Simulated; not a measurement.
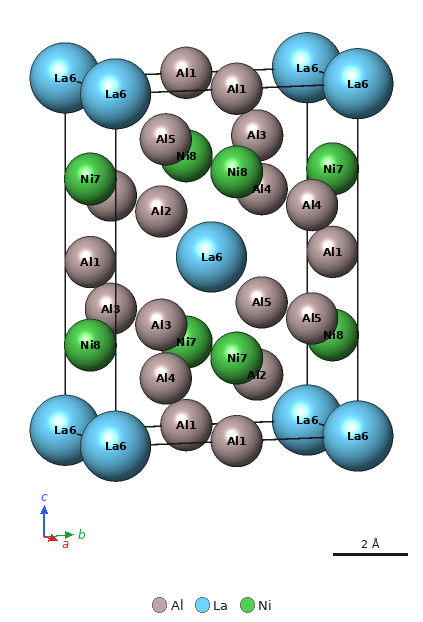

**Figure 1.** The structure as given in the input (spheres-only view of the cell 2 times as large as that of the calculation, set on its symmetry axes, seen slightly off an axis; atoms are numbered from 1 in the order of the input). An atom can appear more than once, as a periodic image.

## Run report: LaAl₅Ni₂, single-point calculation

The run: single-point calculation of LaAl₅Ni₂ (Immm, 8 atoms in the cell). Method and program: DFT PBE, scalar-relativistic, plane waves, PAW, spin-polarised.

The structure derives from a Materials Project entry. Figures and captions count atoms from 1; the log counts them from 0 in places.

Input file:
```yaml
crystal:
  lattice:
    - [-2.00892429, 3.51874733, 4.84146247]
    - [2.00892429, -3.51874733, 4.84146247]
    - [2.00892429, 3.51874733, -4.84146247]
  atoms:
    - { symbol: Al, position: [0.5, 0.0, 0.5] }
    - { symbol: Al, position: [0.84933681, 0.6607177, 0.18861911] }
    - { symbol: Al, position: [0.52790141, 0.3392823, 0.18861911] }
    - { symbol: Al, position: [0.47209859, 0.6607177, 0.81138089] }
    - { symbol: Al, position: [0.15066319, 0.3392823, 0.81138089] }
    - { symbol: La, position: [0.0, 0.0, 0.0] }
    - { symbol: Ni, position: [0.73571632, 0.23571632, 0.5], spin: 0.8 }
    - { symbol: Ni, position: [0.26428368, 0.76428368, 0.5], spin: 0.8 }
basis:
  ecutwfc: 420
kpoints:
  mp_grid: { grid: [6, 6, 6] }
hamiltonian:
  xc: pbe
scf:
  occupations: { method: gaussian, width: 0.1 }
  lower_state_search: "off"
output:
  forces: true
  stress: true
  eigenvalues: true
  populations: true
magnetization:
  spin_polarized: true
```

Run as:
```bash
dft run input.yaml --threads 8 --pin off --max-ram 14336MiB --backend cpu --events-out ev --progress --plain --runs-dir out
```

Output:
```
La: projections on atomic orbitals take those of the free atom [Kr 4d10] 4f0 5s2 5p6 5d1 6s2, of charge +0.00 (hamiltonian.pseudopotentials.projection_atoms); the dataset's partial waves leave at most 1.9e-5 of an orbital's norm unspanned inside its sphere
Engine: dft, x86_64-unknown-linux-gnu
Pseudopotentials: kind: paw
Pseudopotential: Al, paw, valence charge 3, recommended cutoff 420 eV (normal), Al.paw
Pseudopotential: La, paw, valence charge 11, recommended cutoff 420 eV (normal), La.paw
Pseudopotential: Ni, paw, valence charge 18, recommended cutoff 420 eV (normal), Ni.paw
Functional definition: PBE
  parameter kappa = 0.804
  parameter beta = 0.06672455060314922
  exchange = pbe_x(kappa = kappa, mu = beta*pi^2/3)
  correlation = pbe_c(beta = beta)
Crystal: 8 atoms, lattice volume = 136.895 Å³
Basis set: ecut = 420 eV, 2693 PW (Γ), exchange–correlation on 90×90×90 points (8 copies of the dense FFT grid, shifted against one another)
Bands: 40, of which v1, the nominal top of the filled ones, is band 31 counted from 1 (30 counted from 0)
Symmetry: 8 space group operations
Space group: Immm (ITA 71), of the structure as read, at distance tolerance 5.2e-5 Å
Magnetic group: BNS 71.533 (UNI 631), of the structure as read, at distance tolerance 5.2e-5 Å
k-points: 46 of 216
Non-local potential: Al, projectors of the file, l = 0: 2, l = 1: 2, l = 2: 1
Non-local potential: La, projectors of the file, l = 0: 3, l = 1: 2, l = 2: 2, l = 3: 3
Non-local potential: Ni, projectors of the file, l = 0: 3, l = 1: 2, l = 2: 3, l = 3: 1
PAW form: soft (Blöchl's): semilocal exchange-correlation on the pseudo side does not see the compensation charge
PAW one-centre angular grid: Al, 110 points (default); XC on 64 Gauss nodes
PAW one-centre angular grid: La, 590 points (default); XC on 64 Gauss nodes
PAW one-centre angular grid: Ni, 590 points (default); XC on 64 Gauss nodes
Initial density: superposition of atomic densities (chi_scale 0.1, normalization cell, long waves kept (reshape's long-wave potential 0.00 eV rms))
Starting moments: Σ|m| = 1.6 μB on 2 of 8 sites
Initial wavefunctions: pseudopotential atomic-orbital guess
Functional: x = pbe(κ = 0.804, μ = 0.2195149727645171), c = pbe(β = 0.06672455060314922)
SCF iter   1: F=—  HF=-20622.741931 eV  |F-HF|=—  |Δ(HF+E_count)|=         —  Δρ=4.19e-2 (↑2.99e-2 ↓4.19e-2)  dr2=3.92e0  dr2_m=1.29e0  M=0.284 μB ∫|m|=0.473 μB  β_m=0.30  ethr=3.10e-3  ⟨swp⟩=6.4  Hψ=15247  notcnv=0
preconditioner: auto → Kerker (q_TF=auto, 2.391 Å⁻¹)  [metal: Δε(μ)=0.010 eV  Ē_g=6.930 eV  σ=0.100 eV  W_gap=0.06  n_scr=32 (ndim 8)  ℏωp=21.1 eV  f_vac=0.000  D(μ)=2.87/eV (n_scr^D=16)]
spin=Collinear: Kerker preconditioning applied to the charge; magnetization (m = ρ↑ − ρ↓) channel mixes plain (no charge-response kernel on spin).
SCF iter   2: F=—  HF=-20622.459076 eV  |F-HF|=—  |Δ(HF+E_count)|=   2.83e-1  Δρ=3.03e-2 (↑3.03e-2 ↓2.47e-2)  dr2=1.98e0  dr2_m=7.21e-1  M=0.251 μB ∫|m|=0.426 μB  β_m=0.30  ethr=3.10e-3  ⟨swp⟩=2.0  Hψ=4943  notcnv=0  defer=278
SCF iter   3: F=—  HF=-20622.047721 eV  |F-HF|=—  |Δ(HF+E_count)|=   4.11e-1  Δρ=3.25e-2 (↑9.00e-3 ↓3.25e-2)  dr2=1.41e0  dr2_m=4.73e-1  M=0.186 μB ∫|m|=0.329 μB  β_m=0.30  ethr=3.10e-3  ⟨swp⟩=2.1  Hψ=5125  notcnv=0  defer=278
SCF iter   4: F=—  HF=-20621.829593 eV  |F-HF|=—  |Δ(HF+E_count)|=   2.18e-1  Δρ=1.74e-2 (↑1.74e-2 ↓1.08e-2)  dr2=8.17e-2  dr2_m=2.47e-1  M=0.175 μB ∫|m|=0.318 μB  β_m=0.30  ethr=2.27e-3  ⟨swp⟩=2.9  Hψ=6457  notcnv=0  defer=275
SCF iter   5: F=—  HF=-20621.850752 eV  |F-HF|=—  |Δ(HF+E_count)|=   2.12e-2  Δρ=1.31e-2 (↑1.31e-2 ↓9.84e-3)  dr2=2.58e-2  dr2_m=1.63e-1  M=0.138 μB ∫|m|=0.262 μB  β_m=0.30  ethr=1.32e-4  ⟨swp⟩=1.8  Hψ=4589  notcnv=0  defer=267
SCF iter   6: F=—  HF=-20621.867320 eV  |F-HF|=—  |Δ(HF+E_count)|=   1.66e-2  Δρ=1.06e-2 (↑1.06e-2 ↓7.80e-3)  dr2=1.09e-2  dr2_m=1.06e-1  M=0.109 μB ∫|m|=0.219 μB  β_m=0.30  ethr=4.15e-5  ⟨swp⟩=2.0  Hψ=6170  notcnv=0  defer=267
SCF iter   7: F=—  HF=-20621.871942 eV  |F-HF|=—  |Δ(HF+E_count)|=   4.62e-3  Δρ=7.94e-3 (↑7.08e-3 ↓7.94e-3)  dr2=8.56e-4  dr2_m=7.08e-2  M=0.086 μB ∫|m|=0.179 μB  β_m=0.30  ethr=1.76e-5  ⟨swp⟩=1.5  Hψ=4133  notcnv=0  defer=267
SCF iter   8: F=—  HF=-20621.876633 eV  |F-HF|=—  |Δ(HF+E_count)|=   4.69e-3  Δρ=6.48e-3 (↑5.65e-3 ↓6.48e-3)  dr2=7.59e-4  dr2_m=4.62e-2  M=0.069 μB ∫|m|=0.149 μB  β_m=0.30  ethr=1.38e-6  ⟨swp⟩=2.0  Hψ=6160  notcnv=0  defer=267
SCF iter   9: F=—  HF=-20621.879397 eV  |F-HF|=—  |Δ(HF+E_count)|=   2.76e-3  Δρ=5.23e-3 (↑4.59e-3 ↓5.23e-3)  dr2=4.83e-4  dr2_m=3.02e-2  M=0.055 μB ∫|m|=0.124 μB  β_m=0.30  ethr=1.22e-6  ⟨swp⟩=2.0  Hψ=4640  notcnv=0  defer=267
Mixer restart at iter 9: flushing history
spin-set hold released at iteration 9 (site moments contracting): the magnetisation degrees of freedom join the quasi-Newton model from the next iteration; the mixer history was flushed
SCF iter  10: F=—  HF=-20621.881157 eV  |F-HF|=—  |Δ(HF+E_count)|=   1.76e-3  Δρ=4.04e-3 (↑4.04e-3 ↓3.90e-3)  dr2=1.98e-5  dr2_m=1.98e-2  M=0.044 μB ∫|m|=0.103 μB  β_m=0.57  ethr=7.80e-7  ⟨swp⟩=1.5  Hψ=4134  notcnv=0  defer=267
SCF iter  11: F=—  HF=-20621.889543 eV  |F-HF|=—  |Δ(HF+E_count)|=   8.39e-3  Δρ=4.63e-3 (↑2.77e-3 ↓4.63e-3)  dr2=5.34e-2  dr2_m=1.09e-3  M=0.009 μB ∫|m|=0.029 μB  β_m=0.65  ethr=3.19e-8  ⟨swp⟩=3.7  Hψ=10182  notcnv=0  defer=275
SCF iter  12: F=—  HF=-20621.884550 eV  |F-HF|=—  |Δ(HF+E_count)|=   4.99e-3  Δρ=3.45e-4 (↑3.45e-4 ↓2.14e-4)  dr2=3.00e-4  dr2_m=1.13e-5  M=-0.000 μB ∫|m|=0.008 μB  β_m=0.82  ethr=3.19e-8  ⟨swp⟩=3.8  Hψ=10327  notcnv=0  defer=272
SCF iter  13: F=—  HF=-20621.884554 eV  |F-HF|=—  |Δ(HF+E_count)|=   3.58e-6  Δρ=1.77e-4 (↑1.77e-4 ↓1.27e-4)  dr2=9.09e-5  dr2_m=1.59e-6  M=0.000 μB ∫|m|=0.003 μB  β_m=0.90  ethr=3.19e-8  ⟨swp⟩=2.0  Hψ=5327  notcnv=0  defer=273
SCF iter  14: F=—  HF=-20621.884535 eV  |F-HF|=—  |Δ(HF+E_count)|=   1.86e-5  Δρ=3.08e-5 (↑2.03e-5 ↓3.08e-5)  dr2=2.54e-6  dr2_m=6.94e-8  M=0.000 μB ∫|m|=0.001 μB  β_m=0.95  ethr=3.19e-8  ⟨swp⟩=2.0  Hψ=5089  notcnv=0  defer=273
iter 15 did not close the SCF: its close was put off for a magnetic moment that had not settled (scf_convergence_deferred on its scf_iter line)
SCF iter  15: F=-20621.884535 eV  HF=-20621.884535 eV  |F-HF|=1.08e-7  |Δ(HF+E_count)|=   1.43e-8  Δρ=6.87e-6 (↑3.21e-6 ↓6.87e-6)  dr2=9.25e-8  dr2_m=6.90e-9  M=0.000 μB ∫|m|=0.000 μB  β_m=0.87  ethr=1.61e-10  ⟨swp⟩=10.5  Hψ=17640  notcnv=0
iter 16 did not close the SCF: its close was put off for a magnetic moment that had not settled (scf_convergence_deferred on its scf_iter line)
SCF iter  16: F=-20621.884535 eV  HF=-20621.884535 eV  |F-HF|=2.10e-9  |Δ(HF+E_count)|=   1.19e-9  Δρ=1.32e-6 (↑1.32e-6 ↓7.42e-7)  dr2=3.70e-9  dr2_m=3.08e-10  M=0.000 μB ∫|m|=0.000 μB  β_m=0.93  ethr=1.49e-10  ⟨swp⟩=2.7  Hψ=11390  notcnv=0
SCF iter  17: F=-20621.884535 eV  HF=-20621.884535 eV  |F-HF|=3.64e-11  |Δ(HF+E_count)|=  8.95e-10  Δρ=1.95e-7 (↑1.95e-7 ↓1.63e-7)  dr2=7.93e-11  dr2_m=1.14e-11  M=0.000 μB ∫|m|=0.000 μB  ethr=5.96e-12  ⟨swp⟩=1.1  Hψ=9205  notcnv=0
WARN: the starting moments were not kept: the SCF closed with an absolute magnetisation of 1.3e-5 μB, where they sum to 1.6 μB in size (2 sites). That is at most 0.1 of that sum. Measured as dr2_m measures the in/out step, that magnetisation stands 7.9e-12 eV from none, at or under the dr2_threshold of 1.0e-7 eV: it is no larger than a step whose dr2_m would equal this threshold. The system may hold no moment; this SCF shows only that its start led to no more than that. To try another start: raise the starting moments (crystal.atoms[].spin, magnetization.per_species, magnetization.initial_magnetization, or on a non-collinear deck that types none of these the spinor_matrix: blocks that start its atoms; where the total moment is fixed, keep their sum and leave initial_magnetization as it is; typed ones take the place of any that the run laid by itself, positive ones on a crystal's lanthanoids without a Hubbard term where scf.initial_density.shell_occupations: [] is typed) or, if the notice of its spin-set hold's release reads "site moments contracting" or "site moments show no strong build", lengthen the hold (scf.mixing.spin_hold: { on: { confirm: 4 } }). Each may lead to a state that holds a moment. A second SCF, from the converged charge density, with the starting moments and any scf.initial_density.shell_occupations laid on it anew, would have followed, and was not run: the deck does not ask for one (magnetization.retry_lost_moments is false, the default). To let it run, set magnetization.retry_lost_moments: true and run the deck again, where that key's refused combinations let it; where memory then withholds it, that run's warning says so.
SCF 1 converged in 17 iterations: F = -20621.884535 eV  dr2 = 7.93e-11
  greatest PAW one-centre occupation: 1.000 electrons in one spin orbital (limit 2), on the Ni atom at site 7 (counted from 0), in its partial waves of l = 1
```

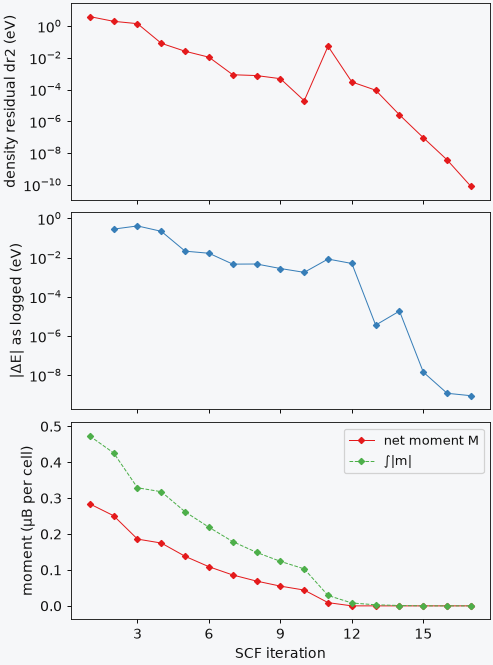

**Figure 2.** Convergence of the self-consistent field: density residual dr2, size of the energy change and magnetic moment against the SCF iteration. The residual comes down, with one marked jump up, by a factor of about 2.5 × 10³, at step 11. The net moment goes from 0.3 to 0.0 μB per cell, and ∫|m| falls to zero.

```
SCF converged after 17 iterations
Magnetization: 0.0000 μB (31.0000 up, 31.0000 down)
Absolute magnetization: 0.0000 μB (∫|ρ↑−ρ↓|, with the PAW one-centre terms)
Spin contamination: 0.0000 ħ² per cell (⟨S²⟩ above its minimum at these occupations)
Per-site moments (μB) at R_I (Å): [(-7.81606961325089e-9, 0.941499666398371), (-5.629252553923869e-8, 0.9940846133496741), (-5.629252543406659e-8, 0.9940846133496741), (-5.629252562463765e-8, 0.9940846133496744), (-5.629252562352312e-8, 0.9940846133496741), (1.5795420806685098e-6, 1.3420177391483832), (4.3014433648816083e-7, 0.941499666398371), (4.3014433644549e-7, 0.941499666398371)]
Free energy (F): -20621.884535 eV
Harris-Foulkes:  -20621.884535 eV  (|F-HF|=3.64e-11)
Internal energy: -20621.867786 eV  (E = F + TS)
E sigma→0 (E₀):  -20621.876161 eV
Entropy (-TS):   -0.016749 eV (-2.094 meV/atom)
Fermi energy:    10.422795 eV
--- Per-component energies (eV) ---
  E_band       = -813.882910
  E_kinetic    = 878.928643
  E_local      = -11110.074212  (includes V_loc(G=0)·N_el)
  E_nonlocal   = 1415.764022
  E_hartree    = 4825.838763
  E_xc         = -510.671142
  E_vxc        = -515.085942  (∫ρ·V_xc dr)
  E_paw        = -11014.183942  (= ΣΔE_a)
  E_vpaw       = -1135.095138  (= ΣTr[D̂ρ^β])
  E_aug_tail   = 0.001022  (compensation charges beyond the density's cutoff)
  E_ewald      = -5107.470939
  E_smearing   = -0.016749  (= −TS)
  E_closure    = 0.000000  (closes the sum)
  Σ components = -20621.884535   (vs F -20621.884535, Δ=0.00e0)
--- Forces (eV/Å), atoms counted from 1 ---
  atom   1  Al     0.00000000     0.00000000    -0.00000000
  atom   2  Al     0.00000000     0.07455660    -0.07032609
  atom   3  Al     0.00000000     0.07455660     0.07032609
  atom   4  Al     0.00000000    -0.07455660    -0.07032609
  atom   5  Al     0.00000000    -0.07455660     0.07032609
  atom   6  La     0.00000000     0.00000000    -0.00000000
  atom   7  Ni     0.00000000     0.00000000     0.08498781
  atom   8  Ni     0.00000000     0.00000000    -0.08498781
  max |Σ_I F_I| component: 4.16e-17 eV/Å
--- Stress (GPa, compression-positive) ---
        1.047310       0.000000       0.000000
        0.000000       1.274486       0.000000
        0.000000       0.000000       0.938747
  P = ⅓ Tr σ = 1.0868 GPa (10.868 kbar)
--- Band table (eV; the first three rows and the last of 92) ---
  k-point 0 ↑: bands = ["-92.9249", "-92.9249", "-53.3694", "-53.3691", "-53.3308", "-53.3306", "-53.2742", "-53.2742", "-22.0620", "-5.9667", "-5.8367", "-5.5526", "0.6339", "4.3627", "4.4924", "5.1883", "6.0111", "7.2874", "7.4978", "7.7255", "7.8355", "8.1818", "8.1855", "8.2143", "8.2455", "8.3334", "8.9172", "9.0843", "9.2619", "9.5373", "10.8810", "11.2928", "11.3793", "11.7313", "12.4219", "12.4717", "12.5544", "12.6248", "12.6302", "12.8449"]
  k-point 1 ↑: bands = ["-92.9249", "-92.9249", "-53.3693", "-53.3691", "-53.3308", "-53.3305", "-53.2743", "-53.2742", "-22.0545", "-5.9520", "-5.8228", "-5.6736", "0.9894", "3.9497", "5.2110", "5.3917", "6.0947", "7.0328", "7.2228", "7.4018", "7.6562", "7.9969", "8.1576", "8.1836", "8.3215", "8.3887", "8.7072", "8.9491", "9.2172", "9.6284", "9.8961", "10.1286", "12.1769", "12.3014", "12.4915", "12.4968", "12.5749", "12.5856", "12.6264", "12.8206"]
  k-point 2 ↑: bands = ["-92.9249", "-92.9249", "-53.3693", "-53.3692", "-53.3308", "-53.3305", "-53.2744", "-53.2743", "-22.0395", "-5.9218", "-5.9011", "-5.7943", "1.9622", "4.0299", "5.0236", "5.5597", "5.6201", "6.9454", "6.9546", "7.0024", "7.9013", "7.9401", "8.0944", "8.2305", "8.3330", "8.3611", "8.6016", "8.7789", "9.0133", "9.1834", "9.5031", "9.7878", "12.0554", "12.2017", "12.2991", "12.4672", "12.5497", "12.6709", "12.6975", "13.1880"]
  k-point 45 ↓: bands = ["-92.9249", "-92.9249", "-53.3694", "-53.3691", "-53.3308", "-53.3305", "-53.2742", "-53.2742", "-22.0616", "-5.9801", "-5.8714", "-5.5538", "1.8717", "2.1396", "4.0896", "5.9009", "7.0597", "7.1831", "7.3914", "7.5961", "7.8383", "7.8424", "7.9092", "8.0556", "8.2156", "8.3224", "9.4786", "9.7654", "10.4630", "10.7514", "10.9358", "11.5126", "11.8427", "12.1519", "12.2422", "12.4289", "12.4744", "12.5205", "12.5285", "12.5371"]
--- Löwdin populations: 8 sites ---
  site symbol       q [e]    m [muB]
     0     Al      3.0762     0.0000
     1     Al      3.1661     0.0000
     2     Al      3.1661     0.0000
     3     Al      3.1661     0.0000
     4     Al      3.1661     0.0000
     5     La     10.7708     0.0000
     6     Ni     17.5258     0.0000
     7     Ni     17.5258     0.0000
  spilling = 0.007047 (of n_electrons = 62.000000)
```

File populations.tsv:
```
# site	symbol	l	j	q_up	q_dn
# orbitals = lowdin
# n_electrons = 62.000000
# spilling = 0.007047
# projection_atom_La: [Kr 4d10] 4f0 5s2 5p6 5d1 6s2
0	Al	0_3S	-	0.450923	0.450923
0	Al	1_3P	-	1.087192	1.087191
1	Al	0_3S	-	0.451754	0.451754
1	Al	1_3P	-	1.131288	1.131288
2	Al	0_3S	-	0.451754	0.451754
2	Al	1_3P	-	1.131288	1.131288
3	Al	0_3S	-	0.451754	0.451754
3	Al	1_3P	-	1.131288	1.131288
4	Al	0_3S	-	0.451754	0.451754
4	Al	1_3P	-	1.131288	1.131288
5	La	0_5S	-	0.951479	0.951479
5	La	0_6S	-	0.200737	0.200737
5	La	1_5P	-	2.974703	2.974703
5	La	2_5D	-	1.155394	1.155390
5	La	3_4F	-	0.103089	0.103089
6	Ni	0_3S	-	0.989719	0.989719
6	Ni	0_4S	-	0.285360	0.285361
6	Ni	1_3P	-	2.996350	2.996350
6	Ni	2_3D	-	4.491495	4.491494
7	Ni	0_3S	-	0.989719	0.989719
7	Ni	0_4S	-	0.285360	0.285361
7	Ni	1_3P	-	2.996350	2.996350
7	Ni	2_3D	-	4.491495	4.491494
```

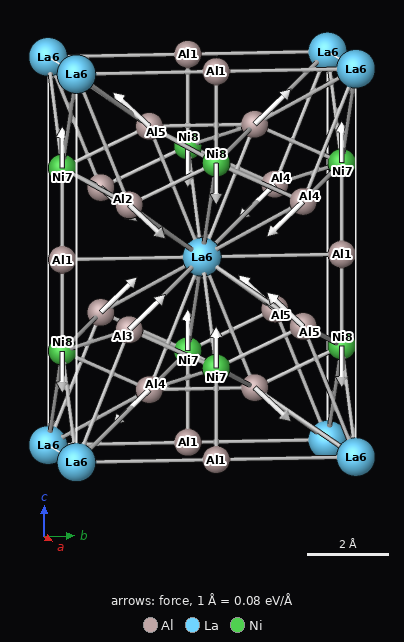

**Figure 3.** Forces on the atoms as white arrows (ball-and-stick view of the cell 2 times as large as that of the calculation, set on its symmetry axes, seen slightly off an axis; atoms are numbered from 1 in the order of the input). The largest act on Al2, Al3, Al4, Al5 (0.10 eV/Å); Ni7, Ni8 (0.08 eV/Å). The geometry is not a stationary point of this energy.

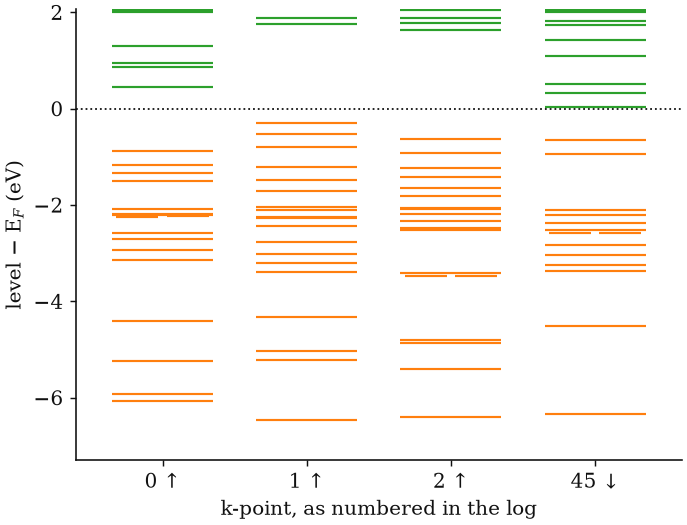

**Figure 4.** Kohn–Sham levels near the Fermi level (dotted) at the few k-points that the log prints; levels within 0.02 eV of each other stand side by side. The system is metallic on the full mesh.

Key numbers:

```csv
quantity,value
outcome,converged
space group (tolerance 0.01 Å),Immm (71)
electrons treated,62
free energy,−20621.8845 eV
Fermi energy,10.423 eV
gap on the k-point mesh,none (metallic)
net moment of the cell,0.00 μB
integrated absolute moment,0.00 μB
pressure,1.09 GPa
largest force (length of the vector),0.102 eV/Å
hardware,"8 threads of Intel Xeon (Granite Rapids), 32 GiB of memory available, shared host"
wall time,4.1 s (CPU time 29 s)
peak memory,0.95 GiB
```

Notes:

The electronic state found may not be the lowest one. The program warns: some starting moments were not kept.
